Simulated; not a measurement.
# ZrO2 (Cubic zirconia, Fm-3m) under uniaxial strain along [110], part 2 of 3

Aim: how do the optical modes of ZrO2 (Cubic zirconia, Fm-3m) shift and split under this strain?

DFT LDA, scalar-relativistic, plane waves, PAW; PAW set soft_1.

So far. Step 3 (Tight relaxation): The forces vanish by symmetry and the pressure is -0.004 GPa, within the tolerances set. The cell now holds 10.58 Å³/atom.

The database entry behind the starting cell differs from later determinations by our own check (about 0.5 % short), so it need not match the best structure at ambient conditions.

## (4) Modes at rest

The modes at rest are the reference of the series, and the response to a field gives the dielectric tensor and the Born charges.

Contents of input.yaml:

```yaml
crystal:
  lattice:
    - [0.0, 2.5132368713, 2.5132368713]
    - [2.5132368713, 0.0, 2.5132368713]
    - [2.5132368713, 2.5132368713, 0.0]
  atoms:
    - { symbol: O, position: [0.25, 0.25, 0.25] }
    - { symbol: O, position: [0.75, 0.75, 0.75] }
    - { symbol: Zr, position: [0.0, 0.0, 0.0] }
kpoints:
  mp_grid: { grid: [8, 8, 8] }
hamiltonian:
  xc: lda
  pseudopotentials: { kind: paw, paw: { folder: soft_1 }, xc_functional: pbe }
scf:
  occupations: { method: fixed }
output:
  eigenvalues: true
phonons:
  method: dfpt
  dielectric: true
  rigid_motions: translations
```

The run is started by

```
> dft run input.yaml --threads 4 --pin off --max-ram 10240MiB --backend cpu --events-out ev --progress --plain --runs-dir out
```

Numbers of over 12 decimals in the logs are rounded to 6 here.

The program printed:

```text
[...]
Crystal: 3 atoms, lattice volume = 31.749 Å³
Basis set: ecut = 420 eV, 609 PW (Γ), exchange–correlation on 48×48×48 points (8 copies of the dense FFT grid, shifted against one another)
Bands: 16, of which v1, the nominal top of the filled ones, is band 12 counted from 1 (11 counted from 0)
Symmetry: 48 space group operations
k-points: 95 of 512 (irreducible under 4 space group operations, time reversal used)
[...]
SCF iter   1: F=—  HF=-5193.751753 eV  |F-HF|=—  |Δ(HF+E_count)|=         —  Δρ=5.61e-2  dr2=9.29e-1  ethr=3.10e-3  ⟨swp⟩=4.0  Hψ=6721  notcnv=0  defer=190
[...]
SCF iter   9: F=-5193.579285 eV  HF=-5193.579285 eV  |F-HF|=7.28e-12  |Δ(HF+E_count)|=  4.82e-10  Δρ=1.48e-7  dr2=7.85e-12  ethr=1.00e-12  ⟨swp⟩=7.0  Hψ=9988  notcnv=0
SCF 1 converged in 9 iterations: F = -5193.579285 eV  dr2 = 7.85e-12
[...]
DFPT response loops at Γ: preconditioner auto → none (the input reference at scf.mixing.eps_inf says where Resta's filter doesn't serve); β = 0.50; Broyden in place of MSR1
SCF converged after 9 iterations
Free energy (F): -5193.579285 eV
[...]
Internal energy: -5193.579285 eV  (E = F + TS)
E sigma→0 (E₀):  -5193.579285 eV
Fermi energy:    12.358904 eV
[...]
--- Band table (eV; the first three rows and the last of 95) ---
  k-point 0: bands = [... 8 lower, 6.8559, 11.8030, 11.8030, 11.8030, 15.7098, 15.7098, 19.0098, 22.2153]
  k-point 1: bands = [... 8 lower, 7.3149, 11.4274, 11.5001, 11.5001, 16.0287, 16.0287, 19.4762, 21.6399]
  k-point 2: bands = [... 8 lower, 8.3771, 10.6801, 10.9870, 10.9870, 16.4817, 16.4817, 19.3484, 21.4990]
  k-point 94: bands = [... 8 lower, 9.8958, 9.8958, 10.9221, 12.1445, 16.8666, 17.0417, 19.0002, 19.0002]
--- Phonons (Γ-DFPT): 2 representative perturbations + reference, on 95 of 512 k-points (Σ response iterations 6) ---
  k mesh reduced under 4 symmetry operations, with k and −k counted as one. Each operation leaves every solved perturbation unchanged. A smaller set is not considered because the run solves the response to a homogeneous field
  ASR residual: 1.064e-4 → 0.000e0 eV/Å²; symmetrization residual: 1.092e-6 eV/Å²
  ASR residual per site (eV/Å²): 2.92e-5 2.92e-5 1.06e-4
  Γ frequencies (cm⁻¹): 0.00 0.00 0.00 262.41 262.41 262.41 580.30 580.30 580.30
  ε∞ (high-frequency dielectric tensor):
        5.801390    -0.000000     0.000000
        0.000000     5.801390     0.000000
        0.000000     0.000000     5.801390
  ε⁰ (static dielectric tensor: ions relaxed, cell fixed):
       37.142153    -0.000000    -0.000000
       -0.000000    37.142153     0.000000
       -0.000000     0.000000    37.142153
  ε⁰ − ε∞ (ionic part):
       31.340763    -0.000000    -0.000000
       -0.000000    31.340763     0.000000
       -0.000000     0.000000    31.340763
  softest optical mode at Γ: 262.41 cm⁻¹; the repairs (sum rule, projections) moved no ω² at Γ by more than (0.82 cm⁻¹)²
  Born effective charges Z* (e; rows j = field, columns β = displacement):
    site 0:
        -2.87166    0.00000   -0.00000
        -0.00000   -2.87166   -0.00000
         0.00000    0.00000   -2.87166
    site 1:
        -2.87166   -0.00000    0.00000
         0.00000   -2.87166    0.00000
        -0.00000    0.00000   -2.87166
    site 2:
         5.74332   -0.00000    0.00000
         0.00000    5.74332    0.00000
         0.00000   -0.00000    5.74332
  Z* charge neutrality: 2.195e-6 e pre-enforcement
  k-mesh period / interband length: 28.4 Å / 1.39 Å = 20.53 at k = (0.0000, 0.0000, 0.0000), direct gap 3.907 eV — 14 or more, which is no proof of convergence
  optical modes at Γ without the LO–TO term, one row a degenerate level:
      ω (cm⁻¹)  modes    IR ((D/Å)²/amu)
        262.41      3            96.3759
        580.30      3             0.0000
  optical modes at Γ + LO–TO along q̂ = [1.0000, 0.0000, 0.0000]:
      ω (cm⁻¹)  modes    IR ((D/Å)²/amu)
        262.41      2            64.2506
        580.30      3             0.0000
        663.97      1            32.1253
  optical modes at Γ + LO–TO along q̂ = [0.0000, 1.0000, 0.0000]:
      ω (cm⁻¹)  modes    IR ((D/Å)²/amu)
        262.41      2            64.2506
        580.30      3             0.0000
        663.97      1            32.1253
  optical modes at Γ + LO–TO along q̂ = [0.0000, 0.0000, 1.0000]:
      ω (cm⁻¹)  modes    IR ((D/Å)²/amu)
        262.41      2            64.2506
        580.30      3             0.0000
        663.97      1            32.1253
```

It took 31 s on 4 threads of Intel Xeon at 2.50GHz (Skylake/Cascade Lake), shared host; peak memory 0.49 GiB; 44 s of CPU time.

This step gave:

| Property | Result |
| --- | --- |
| sum-rule residual before enforcement | 1.06e-4 eV/Å² |
| miss of the charge sum rule | 2.19e-6 e |
| point group | m-3m |
| highest optical mode at the zone centre (no LO-TO term) | 580.3 cm⁻¹ |
| lowest optical zone-centre mode | 262.4 cm⁻¹ |
| mean high-frequency dielectric constant | 5.801 |
| largest Born charge (third of the trace) | 5.743 e |
| mean static dielectric constant | 37.14 |
| top of the zone-centre spectrum with the field | 664.0 cm⁻¹ |

Without the LO-TO term. Patterns of degenerate modes are one choice out of their space. Modes at Γ, with each element's share of the kinetic energy:

```
mode  frequency (cm⁻¹)  symmetry  O %  Zr %
   1               0.0  acoustic   26    74
   2               0.0  acoustic   26    74
   3               0.0  acoustic   26    74
   4             262.4       T1u   74    26
   5             262.4       T1u   74    26
   6             262.4       T1u   74    26
   7             580.3       T2g  100     0
   8             580.3       T2g  100     0
   9             580.3       T2g  100     0
```

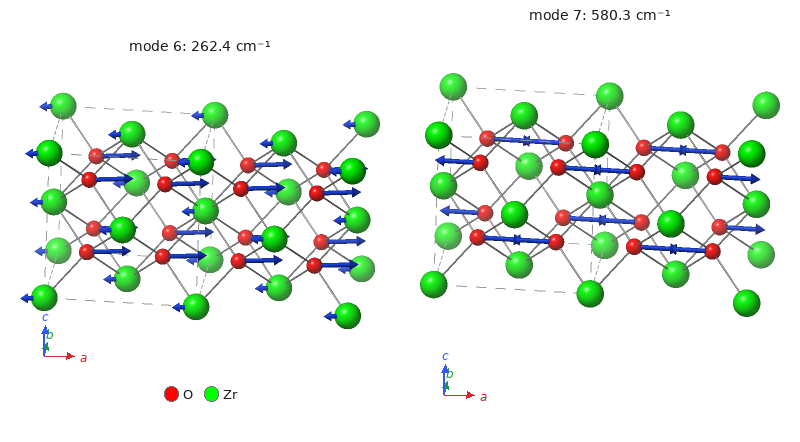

Displacement patterns of modes 6 and 7 at Γ; arrows are exaggerated. 2×1×1 conventional cells are drawn. Some periodic images of atoms are drawn too.

Optical modes at the zone centre, without and with the macroscopic field of the longitudinal modes; each column is sorted by frequency, so a row need not hold one and the same mode. Modes with and without the field, by row:

```
rank among optical modes  no field (cm⁻¹)  q along (1, 0, 0) (cm⁻¹)
                       1            262.4                     262.4
                       2            262.4                     262.4
                       3            262.4                     580.3
                       4            580.3                     580.3
                       5            580.3                     580.3
                       6            580.3                       664
```

Born charge (rows field, columns displacement) (e), principal values of the symmetric part by kind of site:

```
atom  atoms with these values    low  middle   high   mean
  O1                        2  -2.87   -2.87  -2.87  -2.87
 Zr3                        1   5.74    5.74   5.74   5.74
```

In full for O1:

```
-2.87  0.00  0.00
 0.00 -2.87  0.00
 0.00  0.00 -2.87
```

High-frequency dielectric tensor:

```
5.80 0.00 0.00
0.00 5.80 0.00
0.00 0.00 5.80
```

Static dielectric tensor (ions relaxed, fixed cell):

```
37.14  0.00  0.00
 0.00 37.14  0.00
 0.00  0.00 37.14
```

Transverse modes. Infrared lines, with heights relative to the strongest:

```
position (cm⁻¹)  label  relative intensity
            262    T1u                 100
            580    T2g                 0.0
```

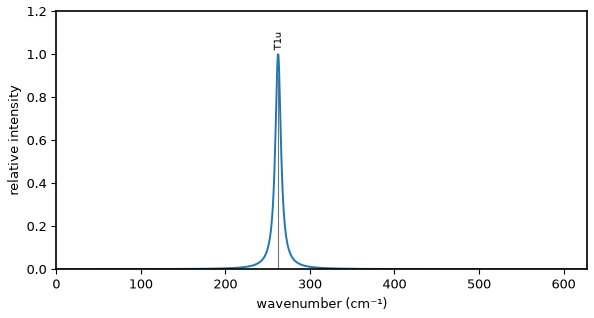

The infrared spectrum, broadened with Lorentzians of width 8 cm⁻¹; bars mark the lines.

Before it was imposed, the acoustic sum rule was missed by 1.1e-4 eV/Å² and the charge sum rule by 2.2e-6 e. Small misses are needed for a sound result but don't prove that mesh and cutoff are converged. The lowest optical mode is real, 262 cm⁻¹.

## (5) A member of the series: uniaxial strain of +4 % along [110]

The cell takes a uniaxial strain of +4 % along [110]. The strained length and the angles are held, while the rest of the cell and the atoms relax.

input.yaml, the sections that differ from step 4:

```yaml
crystal:
  lattice:
    - [0.0730173092, 2.540749037, 2.5083315216]
    - [2.540749037, 0.0730173092, 2.5083315216]
    - [2.6137663461, 2.6137663461, -1.0e-10]
  atoms:
    - { symbol: O, position: [0.2464171915, 0.2464171915, 0.2535828085] }
    - { symbol: O, position: [0.7535828085, 0.7535828085, 0.7464171915] }
    - { symbol: Zr, position: [0.0, 0.0, 0.0] }
  conventional_axes: [[0, 0, 1], [1, -1, 0], [1, 1, -1]]
output:
  forces: true
  stress: true
  eigenvalues: true
relax:
  adjacent_minimum: "off"
  f_tol: 0.001
  max_steps: 60
  cell: { stress_tol: 0.01, fix: [a, angles] }
# kpoints, hamiltonian, scf: as in step 4
# phonons: removed
```

The program printed:

```text
[...]
Crystal: 3 atoms, lattice volume = 32.358 Å³
Basis set: ecut = 420 eV, 627 PW (Γ)
Bands: 16, of which v1, the nominal top of the filled ones, is band 12 counted from 1 (11 counted from 0)
Symmetry: 8 space group operations
[...]
k-points: 95 of 512
[...]
--- Relaxed structure (5 steps of the walk, 5 accepted, 2 SCFs on fresh bases) ---
[...]
cell:  # Å, volume = 32.1578 Å³
    - [0.079993, 2.533773, 2.506998]
    - [2.533773, 0.079993, 2.506998]
    - [2.6137663461, 2.6137663461, -1.0210170898957671e-10]
  atoms:
    - { symbol: O, position: [0.245380, 0.245380, 0.254620] }
    - { symbol: O, position: [0.754620, 0.754620, 0.745380] }
    - { symbol: Zr, position: [0, 0, 0] }
[key lines of the parts left out:]
SCF converged after 6 iterations
Free energy (F): -5193.543350 eV
Fermi energy:    12.218300 eV
P = ⅓ Tr σ = -3.0414 GPa (-30.414 kbar)
```

It took 22 s on 4 threads; peak memory 0.38 GiB.

The steps of the relaxation:

```
step  energy less that of the first step (eV)  largest force component (eV/Å)  pressure (GPa)  volume (Å³)
   1                                   0.0000                          0.0499           -4.60        32.36
   2                                  -0.0021                          0.0546           -2.95        32.15
   3                                  -0.0023                          0.0068           -2.98        32.15
   4                                  -0.0023                          0.0005           -3.04        32.16
  5*                                  -0.0016                          0.0006           -3.08        32.16
   6                                  -0.0016                          0.0000           -3.04        32.16
  7*                                  -0.0016                          0.0000           -3.04        32.16
```

Relaxation steps marked * repeat the geometry before them on a plane-wave basis chosen anew for their cell, so energy and pressure can jump there.

Forces are held to the 8 operations that the run works with; a distortion that breaks them can't arise in this run.

```
conventional cell, symmetrised  before  after  change
                         a (Å)   3.490  3.470  -0.6 %
                         b (Å)   3.696  3.696  -0.0 %
                         c (Å)   5.017  5.014  -0.1 %
              volume (Å³/atom)   10.79  10.72  -0.6 %
```

The relaxed structure:

```
O Zr
1.0
     0.07999    2.53377    2.50700
     2.53377    0.07999    2.50700
     2.61377    2.61377    0.00000
O Zr
2 1
Direct
  0.24538 0.24538 0.25462
  0.75462 0.75462 0.74538
  0.00000 0.00000 0.00000
```

This step gave:

| Item | Value |
| --- | --- |
| pressure | -3.041 GPa |
| gap on the k-mesh | 3.218 eV |
| volume per atom | 10.72 Å³ |

The largest force component left is 0.027 meV/Å.

## (6) Modes of this member: uniaxial strain of +4 % along [110]

The zone-centre modes follow for uniaxial strain of +4 % along [110].

input.yaml, the sections that differ from step 5:

```yaml
crystal:
  lattice:
    - [0.0799933984, 2.5337729478, 2.5069982282]
    - [2.5337729478, 0.0799933984, 2.5069982282]
    - [2.6137663461, 2.6137663461, -1.0e-10]
  atoms:
    - { symbol: O, position: [0.2453802041, 0.2453802041, 0.2546197959] }
    - { symbol: O, position: [0.7546197959, 0.7546197959, 0.7453802041] }
    - { symbol: Zr, position: [0.0, 0.0, 0.0] }
output:
  eigenvalues: true
phonons:
  method: dfpt
# kpoints, hamiltonian, scf: as in step 5
# relax: removed
```

The program printed:

```text
zone centre: on kpoints.mp_grid the ground state, and the responses unless they are solved on pairs of k-points, stand on 150 of the mesh's 512 k-points, reduced under 2 symmetry operations, with k and −k counted as one. Each operation leaves every solved displacement unchanged or reverses it
[...]
Crystal: 3 atoms, lattice volume = 32.158 Å³
Basis set: ecut = 420 eV, 627 PW (Γ), exchange–correlation on 60×60×60 points (8 copies of the dense FFT grid, shifted against one another)
Bands: 16, of which v1, the nominal top of the filled ones, is band 12 counted from 1 (11 counted from 0)
Symmetry: 8 space group operations
k-points: 150 of 512 (irreducible under 2 space group operations, time reversal used)
[...]
SCF iter   1: F=—  HF=-5193.704893 eV  |F-HF|=—  |Δ(HF+E_count)|=         —  Δρ=5.48e-2  dr2=8.88e-1  ethr=3.10e-3  ⟨swp⟩=4.0  Hψ=10615  notcnv=0  defer=300
[...]
SCF iter   9: F=-5193.543351 eV  HF=-5193.543351 eV  |F-HF|=1.82e-12  |Δ(HF+E_count)|=  2.73e-11  Δρ=1.58e-7  dr2=5.88e-12  ethr=1.00e-12  ⟨swp⟩=8.1  Hψ=13986  notcnv=0
SCF 1 converged in 9 iterations: F = -5193.543351 eV  dr2 = 5.88e-12
[...]
SCF converged after 9 iterations
Free energy (F): -5193.543351 eV
[...]
Internal energy: -5193.543351 eV  (E = F + TS)
E sigma→0 (E₀):  -5193.543351 eV
Fermi energy:    12.218299 eV
[...]
--- Band table (eV; the first three rows and the last of 150) ---
  k-point 0: bands = [... 8 lower, 6.8462, 11.4772, 11.6033, 11.6851, 15.4362, 15.4954, 18.7026, 21.6219]
  k-point 1: bands = [... 8 lower, 7.0787, 11.2325, 11.2626, 11.3625, 15.7386, 15.7546, 19.1773, 21.0419]
  k-point 2: bands = [... 8 lower, 8.0950, 10.5214, 10.8059, 10.8188, 16.0902, 16.2136, 19.0302, 20.9758]
  k-point 149: bands = [... 8 lower, 9.1311, 10.2458, 10.8833, 12.2183, 15.8924, 16.9488, 18.3025, 19.2362]
[...]
ASR residual: 6.808e-5 → 0.000e0 eV/Å²; symmetrization residual: 1.377e-6 eV/Å²
  ASR residual per site (eV/Å²): 6.02e-5 6.02e-5 6.81e-5
  Γ frequencies (cm⁻¹): 0.00 0.00 0.00 208.40 254.68 279.23 553.27 569.86 584.64
  non-analytic LO–TO correction: not included (Born effective charges unavailable; polar crystals: no LO–TO splitting at Γ)
```

Elapsed: 30 s, on 4 threads; peak memory 0.54 GiB; 64 s of CPU time.

This step gave:

* sum-rule residual before enforcement: 6.81e-5 eV/Å²
* point group: mmm
* highest optical mode at the zone centre (no LO-TO term): 584.6 cm⁻¹
* lowest optical zone-centre mode: 208.4 cm⁻¹

Without the LO-TO term. Patterns of degenerate modes are one choice out of their space. The modes at Γ (shares of kinetic energy by element, %):

```
mode  frequency (cm⁻¹)  symmetry  O %  Zr %
   1               0.0  acoustic   26    74
   2               0.0  acoustic   26    74
   3               0.0  acoustic   26    74
   4             208.4       B2u   74    26
   5             254.7       B1u   74    26
   6             279.2       B3u   74    26
   7             553.3       B3g  100     0
   8             569.9       B2g  100     0
   9             584.6        Ag  100     0
```

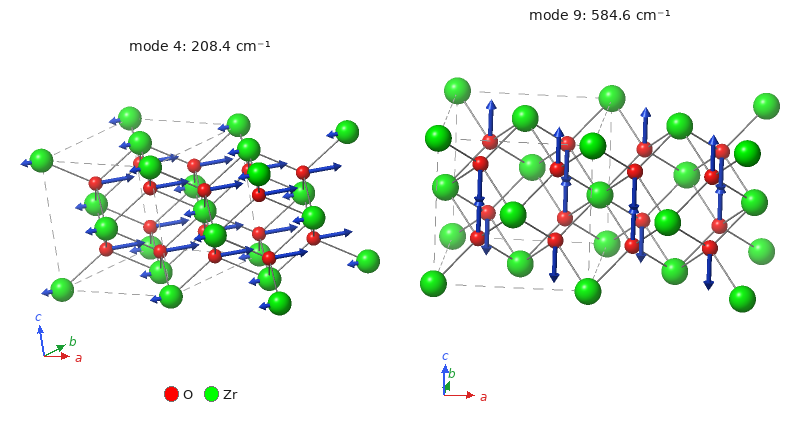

Displacement patterns of modes 4 and 9 at Γ; arrows are exaggerated. 2×1×1 conventional cells are drawn. Some periodic images of atoms are drawn too.

Without the LO-TO term the lowest optical mode is real, 208 cm⁻¹, and the highest lies at 584.6 cm⁻¹.

## (7) Relaxation of a member: uniaxial strain of -4 % along [110]

The cell takes a uniaxial strain of -4 % along [110]. The strained length and the angles are held, while the rest of the cell and the atoms relax.

input.yaml, the sections that differ from step 6:

```yaml
crystal:
  lattice:
    - [-0.0746980276, 2.4874054241, 2.5198211604]
    - [2.4874054241, -0.0746980276, 2.5198211604]
    - [2.4127073965, 2.4127073965, 0.0]
  atoms:
    - { symbol: O, position: [0.2540968854, 0.2540968854, 0.2459031146] }
    - { symbol: O, position: [0.7459031146, 0.7459031146, 0.7540968854] }
    - { symbol: Zr, position: [0.0, 0.0, 0.0] }
  conventional_axes: [[0, 0, 1], [1, -1, 0], [1, 1, -1]]
output:
  forces: true
  stress: true
  eigenvalues: true
relax:
  adjacent_minimum: "off"
  f_tol: 0.001
  max_steps: 60
  cell: { stress_tol: 0.01, fix: [a, angles] }
# kpoints, hamiltonian, scf: as in step 6
# phonons: removed
```

The program printed:

```text
[...]
Crystal: 3 atoms, lattice volume = 31.153 Å³
Basis set: ecut = 420 eV, 591 PW (Γ)
Bands: 16, of which v1, the nominal top of the filled ones, is band 12 counted from 1 (11 counted from 0)
Symmetry: 8 space group operations
[...]
k-points: 95 of 512
[...]
--- Relaxed structure (5 steps of the walk, 5 accepted, 2 SCFs on fresh bases) ---
[...]
cell:  # Å, volume = 31.3870 Å³
    - [-0.082939, 2.495646, 2.522510]
    - [2.495646, -0.082939, 2.522510]
    - [2.4127073965, 2.4127073965, 0.0]
  atoms:
    - { symbol: O, position: [0.255523, 0.255523, 0.244477] }
    - { symbol: O, position: [0.744477, 0.744477, 0.755523] }
    - { symbol: Zr, position: [0, 0, 0] }
[key lines of the parts left out:]
SCF converged after 5 iterations
Free energy (F): -5193.538882 eV
Fermi energy:    12.578142 eV
P = ⅓ Tr σ = 3.4486 GPa (34.486 kbar)
```

It took 19 s on 4 threads; peak memory 0.38 GiB.

The steps of the relaxation:

```
step  energy less that of the first step (eV)  largest force component (eV/Å)  pressure (GPa)  volume (Å³)
   1                                   0.0000                          0.1091            5.66        31.15
   2                                  -0.0012                          0.0513            3.43        31.38
   3                                  -0.0015                          0.0040            3.32        31.39
   4                                  -0.0016                          0.0002            3.46        31.38
  5*                                  -0.0025                          0.0000            3.51        31.38
   6                                  -0.0025                          0.0000            3.45        31.39
  7*                                  -0.0025                          0.0000            3.45        31.39
```

Relaxation steps marked * repeat the geometry before them on a plane-wave basis chosen anew for their cell, so energy and pressure can jump there.

Forces are held to the 8 operations that the run works with; a distortion that breaks them can't arise in this run.

```
conventional cell, symmetrised  before  after  change
                         a (Å)   3.412  3.412  +0.0 %
                         b (Å)   3.623  3.647  +0.6 %
                         c (Å)   5.040  5.045  +0.1 %
              volume (Å³/atom)   10.38  10.46  +0.8 %
```

Final coordinates:

```
O Zr
1.0
    -0.08294    2.49565    2.52251
     2.49565   -0.08294    2.52251
     2.41271    2.41271    0.00000
O Zr
2 1
Direct
  0.25552 0.25552 0.24448
  0.74448 0.74448 0.75552
  0.00000 0.00000 0.00000
```

This step gave:

| Item | Value |
| --- | --- |
| pressure | 3.449 GPa |
| gap on the k-mesh | 3.268 eV |
| volume per atom | 10.46 Å³ |

The largest force component left is 0.013 meV/Å.

(Part 2 of 3 ends here.)

[Logs are printed without paths, hosts, clocks, repeated set-up lines and the standing remarks that a program may print on its own settings, such as how far it seeks lower states.]

[Hosts, paths, dates, database ids (printed as entryN), source tags and the programs' standing remarks are cut or masked in the printed files.]
